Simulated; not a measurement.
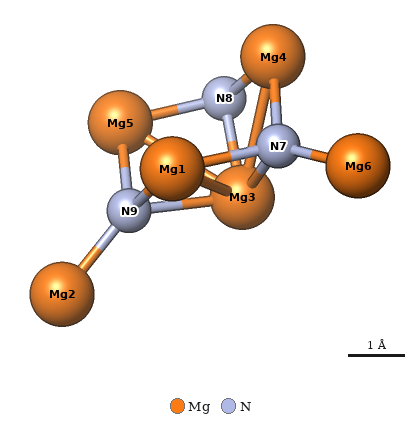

**Figure 1.** The structure (ball-and-stick view, seen at a tilt; atoms are numbered from 1 in the order of the input). Sticks mark near contacts. Bond lengths as drawn: Mg–Mg 2.65 to 2.68 Å and Mg–N 1.93 to 2.14 Å.

Run report: Mg6N3, single-point calculation

- system: Mg6N3, multiplicity 2
- method: UKS PBE0-D4/def2-TZVP

The geometry comes from this level: r2SCAN-D4/def2-SVP.

The input:
```yaml
crystal:
  periodic: [false, false, false]
  atoms:
    - {symbol: Mg, position_ang: [-1.068601, -1.209306, 0.076796]}
    - {symbol: Mg, position_ang: [-3.088848, 1.420024, 0.903713]}
    - {symbol: Mg, position_ang: [0.281434, 0.990906, -0.651911]}
    - {symbol: Mg, position_ang: [2.119795, -0.764885, 0.089561]}
    - {symbol: Mg, position_ang: [0.229973, 1.025262, 1.995556]}
    - {symbol: Mg, position_ang: [0.578005, -2.060652, -2.792096]}
    - {symbol: N, position_ang: [0.521478, -1.080329, -1.135729]}
    - {symbol: N, position_ang: [1.751459, 1.010126, 0.787818]}
    - {symbol: N, position_ang: [-1.324694, 0.668845, 0.726302]}
basis:
  gaussian: {orbitals: def2-TZVP, initial_orbitals: start.molden}
magnetization: {spin_polarized: true, initial_magnetization: 1}
hamiltonian: {xc: pbe0, dispersion: d4}
scf: {omitted_lower_state_checks: [starts]}
output: {orbitals: {seedname: orbitals}}
```

Machine: 4 threads of Intel Xeon, 31 GiB of memory available, shared host.

Run as:
```bash
dft run in.yaml --threads 4 --pin off --events-out ev --progress --plain --max-ram 4787MiB
```

Log:
```
Functional definition: PBE0
  name "PBE0"
  cite "Adamo & Barone, J. Chem. Phys. 110, 6158 (1999) doi:10.1063/1.478522"
  cite "Perdew, Burke & Ernzerhof, Phys. Rev. Lett. 77, 3865 (1996) doi:10.1103/PhysRevLett.77.3865"
  parent pbe
  parameter a = 0.25
  parameter kappa = 0.804
  parameter beta = 0.06672455060314922
  exchange = (1 - a)*pbe_x(kappa = kappa, mu = beta*pi^2/3) + a*exact_x
  correlation = pbe_c(beta = beta)
these checks for a lower state are left out or cut short: starts
2193 factors; their error is unknown
mean field evaluation 1: about -37112.8706 eV, gradient 1.1e2 eV
mean field evaluation 2: about -37116.9213 eV, gradient 4.5e0 eV
mean field evaluation 4: about -37117.1055 eV, gradient 4.9e-2 eV
mean field evaluation 8: about -37117.2454 eV, gradient 1.7e-5 eV
mean field -37117.24543742 eV, -1364.0336108527 hartree, gradient 1.7e-5 eV, S^2 1.317438; 0 other end points of the search recorded, 0 dependent functions left out
reference -37117.24547208 eV, -1364.0336121264 hartree; 47, 46 occupied and 238, 239 virtual orbitals, 2193 factors
Total energy: -37117.63050684 eV, -1364.0477618929 hartree
Checks for a lower state left out: starts
```

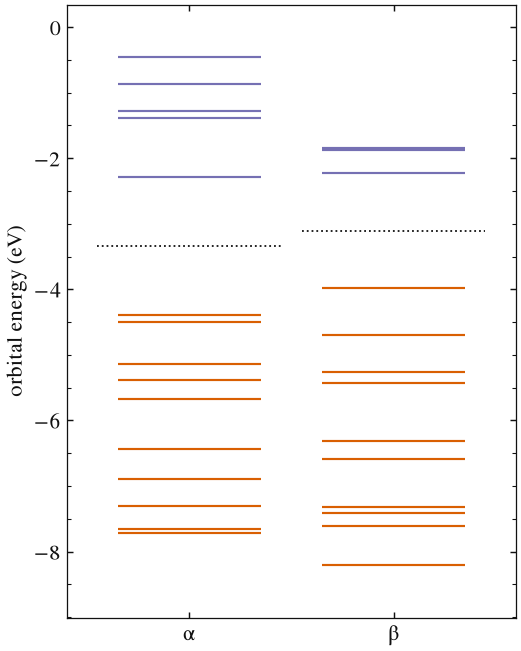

**Figure 2.** Orbital energies near the frontier for α and β spins; the dotted line parts filled from empty levels, and levels within 0.02 eV of each other stand side by side. α: highest filled −4.40 eV, lowest empty −2.29 eV, 2.11 eV apart; β: highest filled −3.99 eV, lowest empty −2.23 eV, 1.76 eV apart.

Key numbers:

| quantity | value |
| --- | --- |
| outcome | converged |
| total energy | −37117.6305 eV |
| mean-field energy | −37117.2455 eV |
| dispersion energy | −0.3850 eV |
| ⟨S²⟩ | 1.317 |
| SCF solution under orbital rotations | stable |
| HOMO (either spin) | −3.99 eV |
| LUMO (either spin) | −2.29 eV |
| wall time | 19 s (CPU time 73 s) |
| peak memory | 1.6 GiB |

Notes:

⟨S²⟩ is 1.32 against 0.75 for a pure state: the solution is spin-contaminated.
